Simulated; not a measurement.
**Geometry relaxation, with input and output: Pb8H (part 1 of 3)**

- system: Pb8H (Cm, 9 atoms in the cell)
- method: DFT PBE, scalar-relativistic, plane waves, PAW, no spin polarisation

The structure derives from a Materials Project entry. It belongs to a series of runs on one base structure; here: 1 H put on empty site 2 of 4 host cells, relaxed.

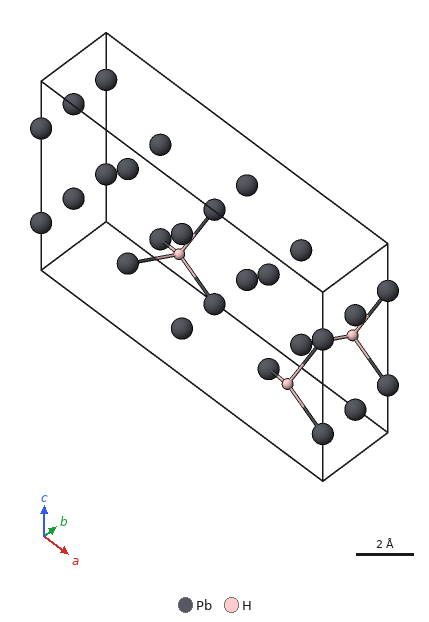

Fig. 1: The structure as given in the input (ball-and-stick view of the cell 2 times as large as that of the calculation, set on its symmetry axes, seen slightly off an axis; bonded neighbours outside the cell are drawn too).

The input:
```yaml
crystal:
  lattice:
    - [6.2444346669, -3.4752923359, -0.8022536699]
    - [6.2444346669, 3.4752923359, -0.8022536699]
    - [-2.9783031928, 0.0, 6.2801799375]
  atoms:
    - { symbol: Pb, position: [0.4999930609, 0.4999930609, 0.2499432073] }
    - { symbol: Pb, position: [0.4999930609, 0.9999930609, 0.2499432073] }
    - { symbol: Pb, position: [0.9999930609, 0.4999930609, 0.2499432073] }
    - { symbol: Pb, position: [0.9999930609, 0.9999930609, 0.2499432073] }
    - { symbol: Pb, position: [6.9391e-06, 6.9391e-06, 0.7500567927] }
    - { symbol: Pb, position: [6.9391e-06, 0.5000069391, 0.7500567927] }
    - { symbol: Pb, position: [0.5000069391, 6.9391e-06, 0.7500567927] }
    - { symbol: Pb, position: [0.5000069391, 0.5000069391, 0.7500567927] }
    - { symbol: H, position: [0.125, 0.125, 0.625] }
basis:
  ecutwfc: 420
kpoints:
  mp_grid: { grid: [4, 4, 4] }
hamiltonian:
  xc: pbe
scf:
  occupations: { method: gaussian, width: 0.1 }
output:
  forces: true
  stress: true
  eigenvalues: true
relax:
  adjacent_minimum: "off"
  f_tol: 0.0325
  max_steps: 70
  cell: { stress_tol: 0.24 }
```

Machine: 2 threads of Arm Neoverse V1, 24 GiB of memory available, shared host.

Run as:
```bash
dft run input.yaml --threads 2 --pin off --max-ram 5120MiB --backend cpu --events-out ev --progress --plain --runs-dir out
```

Output:
```
Engine: dft, aarch64-unknown-linux-gnu
Pseudopotentials: kind: paw
Pseudopotential: Pb, paw, valence charge 14, recommended cutoff 420 eV (normal), Pb.paw
Pseudopotential: H, paw, valence charge 1, recommended cutoff 420 eV (normal), H.paw
Functional definition: PBE
  parameter kappa = 0.804
  parameter beta = 0.06672455060314922
  exchange = pbe_x(kappa = kappa, mu = beta*pi^2/3)
  correlation = pbe_c(beta = beta)
Crystal: 9 atoms, lattice volume = 255.968 Å³
Basis set: ecut = 420 eV, 4979 PW (Γ), exchange–correlation on 100×100×96 points (8 copies of the dense FFT grid, shifted against one another)
Bands: 68, of which v1, the nominal top of the filled ones, is band 57 counted from 1 (56 counted from 0)
Symmetry: 2 space group operations
Space group: Cm (ITA 8), of the structure as read, at distance tolerance 6.3e-5 Å
k-points: 24 of 64 (time reversal used)
Non-local potential: Pb, projectors of the file, l = 0: 2, l = 1: 2, l = 2: 2, l = 3: 2
Non-local potential: H, projectors of the file, l = 0: 2, l = 1: 1
PAW form: soft (Blöchl's): semilocal exchange-correlation on the pseudo side does not see the compensation charge
PAW one-centre angular grid: Pb, 590 points (default); XC on 64 Gauss nodes
PAW one-centre angular grid: H, 110 points (default); XC on 64 Gauss nodes
Initial density: superposition of atomic densities (neutral atoms: chi_scale 0, normalization atom), corrected by the library's trained network
Initial wavefunctions: pseudopotential atomic-orbital guess
Functional: x = pbe(κ = 0.804, μ = 0.2195149727645171), c = pbe(β = 0.06672455060314922)
SCF iter   1: F=—  HF=-95266.125155 eV  |F-HF|=—  |Δ(HF+E_count)|=         —  Δρ=9.44e-4  dr2=4.60e-3  ethr=1.77e-3  ⟨swp⟩=8.5  Hψ=6931  notcnv=0
preconditioner: auto → Kerker (q_TF=auto, 2.381 Å⁻¹)  [metal: Δε(μ)=0.021 eV  Ē_g=15.757 eV  σ=0.100 eV  W_gap=0.12  n_scr=60 (ndim 8)  ℏωp=24.7 eV  f_vac=0.000  D(μ)=5.50/eV (n_scr^D=26)]
SCF iter   2: F=—  HF=-95266.129850 eV  |F-HF|=—  |Δ(HF+E_count)|=   4.69e-3  Δρ=6.61e-4  dr2=2.48e-3  ethr=4.07e-6  ⟨swp⟩=2.5  Hψ=3315  notcnv=0
SCF iter   3: F=—  HF=-95266.129721 eV  |F-HF|=—  |Δ(HF+E_count)|=   1.29e-4  Δρ=2.07e-4  dr2=2.38e-4  ethr=2.20e-6  ⟨swp⟩=2.0  Hψ=1820  notcnv=0
SCF iter   4: F=—  HF=-95266.129689 eV  |F-HF|=—  |Δ(HF+E_count)|=   3.23e-5  Δρ=1.14e-4  dr2=5.75e-5  ethr=2.11e-7  ⟨swp⟩=2.0  Hψ=1975  notcnv=0
SCF iter   5: F=—  HF=-95266.129569 eV  |F-HF|=—  |Δ(HF+E_count)|=   1.20e-4  Δρ=3.80e-5  dr2=6.27e-6  ethr=5.09e-8  ⟨swp⟩=2.0  Hψ=1891  notcnv=0
SCF iter   6: F=—  HF=-95266.129568 eV  |F-HF|=—  |Δ(HF+E_count)|=   1.03e-6  Δρ=1.12e-5  dr2=5.92e-7  ethr=5.55e-9  ⟨swp⟩=2.0  Hψ=2895  notcnv=0
SCF iter   7: F=-95266.129568 eV  HF=-95266.129568 eV  |F-HF|=2.18e-8  |Δ(HF+E_count)|=   4.69e-8  Δρ=3.51e-6  dr2=5.13e-8  ethr=8.85e-11  ⟨swp⟩=11.2  Hψ=8926  notcnv=0
SCF 1 converged in 7 iterations: F = -95266.129568 eV  dr2 = 5.13e-8
  greatest PAW one-centre occupation: 0.979 electrons in one spin orbital (limit 2), on the Pb atom at site 3 (counted from 0), in its partial waves of l = 2
relax step   1: F+E_penalty+E_count = -95266.12956786 eV  Δ(F+E_penalty+E_count) = +0.000e0 eV  max|allowed force component| = 4.249e-1 eV/Å  Δτ_max = 0.0000 Å  P = +1.683 GPa  Ω = 255.968 Å³  (7 SCF iters, dr2 threshold 1.00e-7 eV, accepted)
Crystal: 9 atoms, lattice volume = 265.057 Å³
Basis set: ecut = 420 eV, 5201 PW (Γ), exchange–correlation on 100×100×96 points (8 copies of the dense FFT grid, shifted against one another)
Initial density: handed on by an earlier stage of this run
Initial wavefunctions: those handed on with the density
iter 1 solved again at ethr=2.92e-5 eV; its pass at ethr=3.10e-3 eV (dr2=3.30e-2 eV) is discarded
SCF iter   1: F=—  HF=-95266.183695 eV  |F-HF|=—  |Δ(HF+E_count)|=         —  Δρ=2.83e-3  dr2=3.46e-2  ethr=2.92e-5  ⟨swp⟩=3.0  Hψ=10717  notcnv=0
preconditioner: auto → Kerker (q_TF=auto, 2.367 Å⁻¹)  [metal: Δε(μ)=0.095 eV  Ē_g=15.666 eV  σ=0.100 eV  W_gap=0.48  n_scr=58 (ndim 8)  ℏωp=24.2 eV  f_vac=0.000  D(μ)=4.86/eV (n_scr^D=26)]
SCF iter   2: F=—  HF=-95266.180750 eV  |F-HF|=—  |Δ(HF+E_count)|=   2.94e-3  Δρ=1.74e-3  dr2=1.63e-2  ethr=2.92e-5  ⟨swp⟩=1.6  Hψ=1648  notcnv=0
SCF iter   3: F=—  HF=-95266.178236 eV  |F-HF|=—  |Δ(HF+E_count)|=   2.51e-3  Δρ=2.66e-4  dr2=6.22e-4  ethr=1.44e-5  ⟨swp⟩=2.0  Hψ=1826  notcnv=0
SCF iter   4: F=—  HF=-95266.178032 eV  |F-HF|=—  |Δ(HF+E_count)|=   2.05e-4  Δρ=1.09e-4  dr2=5.37e-5  ethr=5.50e-7  ⟨swp⟩=2.0  Hψ=1947  notcnv=0
SCF iter   5: F=—  HF=-95266.178026 eV  |F-HF|=—  |Δ(HF+E_count)|=   5.24e-6  Δρ=3.23e-5  dr2=9.15e-6  ethr=4.76e-8  ⟨swp⟩=3.0  Hψ=3076  notcnv=0
SCF iter   6: F=—  HF=-95266.178025 eV  |F-HF|=—  |Δ(HF+E_count)|=   1.28e-6  Δρ=1.19e-5  dr2=9.52e-7  ethr=8.09e-9  ⟨swp⟩=2.1  Hψ=2037  notcnv=0
SCF iter   7: F=-95266.178025 eV  HF=-95266.178025 eV  |F-HF|=1.38e-9  |Δ(HF+E_count)|=   4.00e-8  Δρ=3.68e-6  dr2=5.20e-8  ethr=7.96e-10  ⟨swp⟩=7.2  Hψ=6692  notcnv=0
SCF 2 converged in 7 iterations: F = -95266.178025 eV  dr2 = 5.20e-8
relax step   2: F+E_penalty+E_count = -95266.17802505 eV  Δ(F+E_penalty+E_count) = -4.846e-2 eV  max|allowed force component| = 4.630e-1 eV/Å  Δτ_max = 0.1406 Å  P = -0.077 GPa  Ω = 265.057 Å³  energy of the carried Pulay correction = -1.668e-3 eV  (7 SCF iters, dr2 threshold 9.00e-7 eV, accepted)
Crystal: 9 atoms, lattice volume = 265.517 Å³
Basis set: ecut = 420 eV, 5181 PW (Γ), exchange–correlation on 100×100×96 points (8 copies of the dense FFT grid, shifted against one another)
iter 1 solved again at ethr=2.04e-5 eV; its pass at ethr=3.10e-3 eV (dr2=2.30e-2 eV) is discarded
SCF iter   1: F=—  HF=-95266.265445 eV  |F-HF|=—  |Δ(HF+E_count)|=         —  Δρ=1.73e-3  dr2=2.27e-2  ethr=2.04e-5  ⟨swp⟩=1.9  Hψ=10179  notcnv=0
preconditioner: auto → Kerker (q_TF=auto, 2.366 Å⁻¹)  [metal: Δε(μ)=0.044 eV  Ē_g=15.659 eV  σ=0.100 eV  W_gap=0.24  n_scr=58 (ndim 8)  ℏωp=24.2 eV  f_vac=0.000  D(μ)=4.07/eV (n_scr^D=14)]
SCF iter   2: F=—  HF=-95266.263103 eV  |F-HF|=—  |Δ(HF+E_count)|=   2.34e-3  Δρ=1.14e-3  dr2=1.15e-2  ethr=2.01e-5  ⟨swp⟩=1.0  Hψ=1632  notcnv=0
SCF iter   3: F=—  HF=-95266.260819 eV  |F-HF|=—  |Δ(HF+E_count)|=   2.28e-3  Δρ=1.79e-4  dr2=1.90e-4  ethr=1.02e-5  ⟨swp⟩=2.0  Hψ=1830  notcnv=0
SCF iter   4: F=—  HF=-95266.260699 eV  |F-HF|=—  |Δ(HF+E_count)|=   1.21e-4  Δρ=5.26e-5  dr2=1.59e-5  ethr=1.68e-7  ⟨swp⟩=2.0  Hψ=2017  notcnv=0
SCF iter   5: F=—  HF=-95266.260698 eV  |F-HF|=—  |Δ(HF+E_count)|=   4.21e-7  Δρ=1.54e-5  dr2=1.63e-6  ethr=1.41e-8  ⟨swp⟩=2.2  Hψ=2163  notcnv=0
SCF iter   6: F=-95266.260698 eV  HF=-95266.260698 eV  |F-HF|=4.99e-8  |Δ(HF+E_count)|=   1.05e-7  Δρ=4.06e-6  dr2=1.29e-7  ethr=7.96e-10  ⟨swp⟩=8.3  Hψ=7353  notcnv=0
SCF 3 converged in 6 iterations: F = -95266.260698 eV  dr2 = 1.29e-7
relax step   3: F+E_penalty+E_count = -95266.26069828 eV  Δ(F+E_penalty+E_count) = -8.267e-2 eV  max|allowed force component| = 6.899e-2 eV/Å  Δτ_max = 0.0887 Å  P = -0.209 GPa  Ω = 265.517 Å³  energy of the carried Pulay correction = -1.750e-3 eV  (6 SCF iters, dr2 threshold 9.00e-7 eV, accepted)
Crystal: 9 atoms, lattice volume = 264.277 Å³
Basis set: ecut = 420 eV, 5121 PW (Γ), exchange–correlation on 100×100×96 points (8 copies of the dense FFT grid, shifted against one another)
iter 1 solved again at ethr=1.42e-6 eV; its pass at ethr=3.10e-3 eV (dr2=1.60e-3 eV) is discarded
SCF iter   1: F=—  HF=-95266.272558 eV  |F-HF|=—  |Δ(HF+E_count)|=         —  Δρ=6.56e-4  dr2=1.75e-3  ethr=1.42e-6  ⟨swp⟩=3.1  Hψ=12171  notcnv=0
preconditioner: auto → Resta (q_TF=auto, 2.368 Å⁻¹)  ε∞=3.4  [insulator: Δε(μ)=0.129 eV  Ē_g=15.673 eV  σ=0.100 eV  W_gap=0.57  n_scr=58 (ndim 8)  ℏωp=24.3 eV  f_vac=0.000  D(μ)=2.86/eV (n_scr^D=14)  ε∞_Penn≈3.4]
SCF iter   2: F=—  HF=-95266.272482 eV  |F-HF|=—  |Δ(HF+E_count)|=   7.66e-5  Δρ=4.01e-4  dr2=5.40e-4  ethr=1.42e-6  ⟨swp⟩=1.3  Hψ=1645  notcnv=0
SCF iter   3: F=—  HF=-95266.272415 eV  |F-HF|=—  |Δ(HF+E_count)|=   6.73e-5  Δρ=7.16e-5  dr2=1.98e-5  ethr=4.78e-7  ⟨swp⟩=2.0  Hψ=1839  notcnv=0
SCF iter   4: F=-95266.272417 eV  HF=-95266.272417 eV  |F-HF|=2.39e-7  |Δ(HF+E_count)|=   2.63e-6  Δρ=1.49e-5  dr2=4.41e-7  ethr=5.05e-10  ⟨swp⟩=8.8  Hψ=8923  notcnv=0
SCF 4 converged in 4 iterations: F = -95266.272417 eV  dr2 = 4.41e-7
relax step   4: F+E_penalty+E_count = -95266.27241747 eV  Δ(F+E_penalty+E_count) = -1.172e-2 eV  max|allowed force component| = 1.083e-2 eV/Å  Δτ_max = 0.0128 Å  P = -0.061 GPa  Ω = 264.277 Å³  energy of the carried Pulay correction = -1.527e-3 eV  (4 SCF iters, dr2 threshold 5.71e-7 eV, accepted)
Crystal: 9 atoms, lattice volume = 263.164 Å³
iter 1 solved again at ethr=1.31e-6 eV; its pass at ethr=3.10e-3 eV (dr2=1.48e-3 eV) is discarded
SCF iter   1: F=—  HF=-95266.268836 eV  |F-HF|=—  |Δ(HF+E_count)|=         —  Δρ=6.61e-4  dr2=1.61e-3  ethr=1.31e-6  ⟨swp⟩=3.2  Hψ=11309  notcnv=0
preconditioner: auto → Resta (q_TF=auto, 2.370 Å⁻¹)  ε∞=3.4  [insulator: Δε(μ)=0.108 eV  Ē_g=15.684 eV  σ=0.100 eV  W_gap=0.54  n_scr=58 (ndim 8)  ℏωp=24.3 eV  f_vac=0.000  D(μ)=2.20/eV (n_scr^D=12)  ε∞_Penn≈3.4]
SCF iter   2: F=—  HF=-95266.268762 eV  |F-HF|=—  |Δ(HF+E_count)|=   7.35e-5  Δρ=4.02e-4  dr2=5.38e-4  ethr=1.31e-6  ⟨swp⟩=1.8  Hψ=1674  notcnv=0
SCF iter   3: F=—  HF=-95266.268795 eV  |F-HF|=—  |Δ(HF+E_count)|=   3.26e-5  Δρ=6.96e-5  dr2=1.87e-5  ethr=4.76e-7  ⟨swp⟩=2.0  Hψ=1824  notcnv=0
SCF iter   4: F=—  HF=-95266.268795 eV  |F-HF|=—  |Δ(HF+E_count)|=   5.28e-7  Δρ=1.53e-5  dr2=5.58e-7  ethr=1.66e-8  ⟨swp⟩=2.5  Hψ=3084  notcnv=0
SCF iter   5: F=—  HF=-95266.268672 eV  |F-HF|=—  |Δ(HF+E_count)|=   1.24e-4  Δρ=3.27e-6  dr2=3.41e-8  ethr=4.93e-10  ⟨swp⟩=3.0  Hψ=3103  notcnv=0
SCF iter   6: F=—  HF=-95266.268672 eV  |F-HF|=—  |Δ(HF+E_count)|=   1.11e-8  Δρ=8.20e-7  dr2=2.51e-9  ethr=3.02e-11  ⟨swp⟩=2.0  Hψ=2985  notcnv=0
SCF iter   7: F=-95266.268672 eV  HF=-95266.268672 eV  |F-HF|=2.04e-10  |Δ(HF+E_count)|=  8.59e-10  Δρ=3.06e-7  dr2=4.28e-10  ethr=1.84e-12  ⟨swp⟩=7.7  Hψ=6209  notcnv=0
SCF 5 converged in 7 iterations: F = -95266.268672 eV  dr2 = 4.28e-10
relax step   5: F+E_penalty+E_count = -95266.26867176 eV  Δ(F+E_penalty+E_count) = +3.746e-3 eV  max|allowed force component| = 4.065e-2 eV/Å  Δτ_max = 0.0210 Å  P = +0.075 GPa  Ω = 263.164 Å³  energy of the carried Pulay correction = -1.325e-3 eV  (7 SCF iters, rejected (line search))
Crystal: 9 atoms, lattice volume = 263.592 Å³
Basis set: ecut = 420 eV, 5105 PW (Γ), exchange–correlation on 100×100×96 points (8 copies of the dense FFT grid, shifted against one another)
iter 1 solved again at ethr=7.80e-7 eV; its pass at ethr=3.10e-3 eV (dr2=8.82e-4 eV) is discarded
SCF iter   1: F=—  HF=-95266.274700 eV  |F-HF|=—  |Δ(HF+E_count)|=         —  Δρ=5.46e-4  dr2=1.03e-3  ethr=7.80e-7  ⟨swp⟩=3.9  Hψ=11122  notcnv=0
preconditioner: auto → Kerker (q_TF=auto, 2.369 Å⁻¹)  [metal: Δε(μ)=0.064 eV  Ē_g=15.679 eV  σ=0.100 eV  W_gap=0.33  n_scr=58 (ndim 8)  ℏωp=24.3 eV  f_vac=0.000  D(μ)=2.61/eV (n_scr^D=14)]
SCF iter   2: F=—  HF=-95266.274682 eV  |F-HF|=—  |Δ(HF+E_count)|=   1.85e-5  Δρ=3.61e-4  dr2=5.22e-4  ethr=7.80e-7  ⟨swp⟩=1.2  Hψ=1638  notcnv=0
SCF iter   3: F=—  HF=-95266.274675 eV  |F-HF|=—  |Δ(HF+E_count)|=   6.63e-6  Δρ=6.05e-5  dr2=2.56e-5  ethr=4.62e-7  ⟨swp⟩=2.0  Hψ=1863  notcnv=0
SCF iter   4: F=—  HF=-95266.274671 eV  |F-HF|=—  |Δ(HF+E_count)|=   4.29e-6  Δρ=1.71e-5  dr2=1.69e-6  ethr=2.27e-8  ⟨swp⟩=2.0  Hψ=2032  notcnv=0
SCF iter   5: F=—  HF=-95266.274546 eV  |F-HF|=—  |Δ(HF+E_count)|=   1.25e-4  Δρ=4.88e-6  dr2=1.06e-7  ethr=1.49e-9  ⟨swp⟩=2.3  Hψ=2400  notcnv=0
SCF iter   6: F=—  HF=-95266.274546 eV  |F-HF|=—  |Δ(HF+E_count)|=   6.02e-9  Δρ=1.31e-6  dr2=5.92e-9  ethr=9.34e-11  ⟨swp⟩=2.2  Hψ=2496  notcnv=0
SCF iter   7: F=-95266.274546 eV  HF=-95266.274546 eV  |F-HF|=1.02e-10  |Δ(HF+E_count)|=   1.22e-9  Δρ=3.88e-7  dr2=5.43e-10  ethr=1.84e-12  ⟨swp⟩=7.7  Hψ=7308  notcnv=0
SCF 6 converged in 7 iterations: F = -95266.274546 eV  dr2 = 5.43e-10
relax step   6: F+E_penalty+E_count = -95266.27454561 eV  Δ(F+E_penalty+E_count) = -2.128e-3 eV  max|allowed force component| = 1.172e-2 eV/Å  Δτ_max = 0.0087 Å  P = +0.041 GPa  Ω = 263.592 Å³  energy of the carried Pulay correction = -1.403e-3 eV  (7 SCF iters, accepted)
Crystal: 9 atoms, lattice volume = 263.450 Å³
iter 1 solved again at ethr=1.08e-6 eV; its pass at ethr=3.10e-3 eV (dr2=1.22e-3 eV) is discarded
```

Timing: the PBE cell relaxation behind this (9 atoms in its input) needed 4 min (wall time) on 2 threads of Arm Neoverse V1. The machine was shared, and the program was a development build.
